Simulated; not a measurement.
# CaS: band edges and thermopower

Oldhamite (CaS) (space group Fm3̄m, No. 225); a = 5.686 Å. Bands from Quantum ESPRESSO (PBE and spin–orbit coupling, 14 × 14 × 14 k-points) were interpolated to a fine mesh. Transport follows from them with one relaxation time τ for all states and with bands that stay as they are when carriers are added.

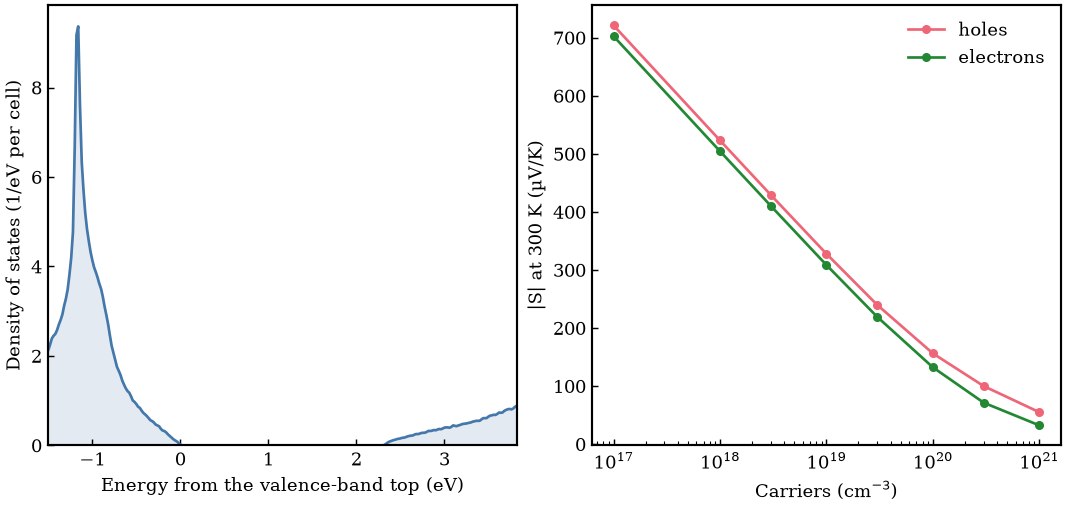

The computed gap is 2.32 eV; gaps from PBE are as a rule too small. Within 0.3 eV of the edges of the gap the cell has 0.078 states below and 0.041 above, both spins counted. At 10²⁰ cm⁻³ |S| is 156 µV/K for holes and 132 µV/K for electrons. The count doesn't decide it here: so few carriers feel only the states close to the edge.

Measured cost of this study's runs, whether or not they are used above (Quantum ESPRESSO's pw.x, CaS, 2 atoms, cutoff 72 Ry), all on 4 MPI ranks of Intel Xeon 6975P-C (Granite Rapids), shared host:

| run | level | k-mesh | dense mesh | runs | wall time |
| --- | --- | --- | --- | --- | --- |
| SCF | PBE | 8×8×8 | – | 1 | 5.4 s |
| states at fixed density | PBE | 16×16×16 | 16×16×16 | 1 | 18 s |
| bands at fixed density | PBE | – | – | 7 | 1.3 to 12 s each |
| SCF | PBE | 6×6×6 | – | 6 | 3.3 to 5.5 s each |
| SCF | PBE, spin-orbit | 8×8×8 | – | 1 | 20 s |
| states at fixed density | PBE, spin-orbit | 14×14×14 | 14×14×14 | 1 | 56 s |
| bands at fixed density | PBE, spin-orbit | – | – | 1 | 65 s |

Each time is that of one step. Some steps read the files of earlier runs, which need not all be listed here.

[This study's Quantum ESPRESSO runs used version 7.5.]
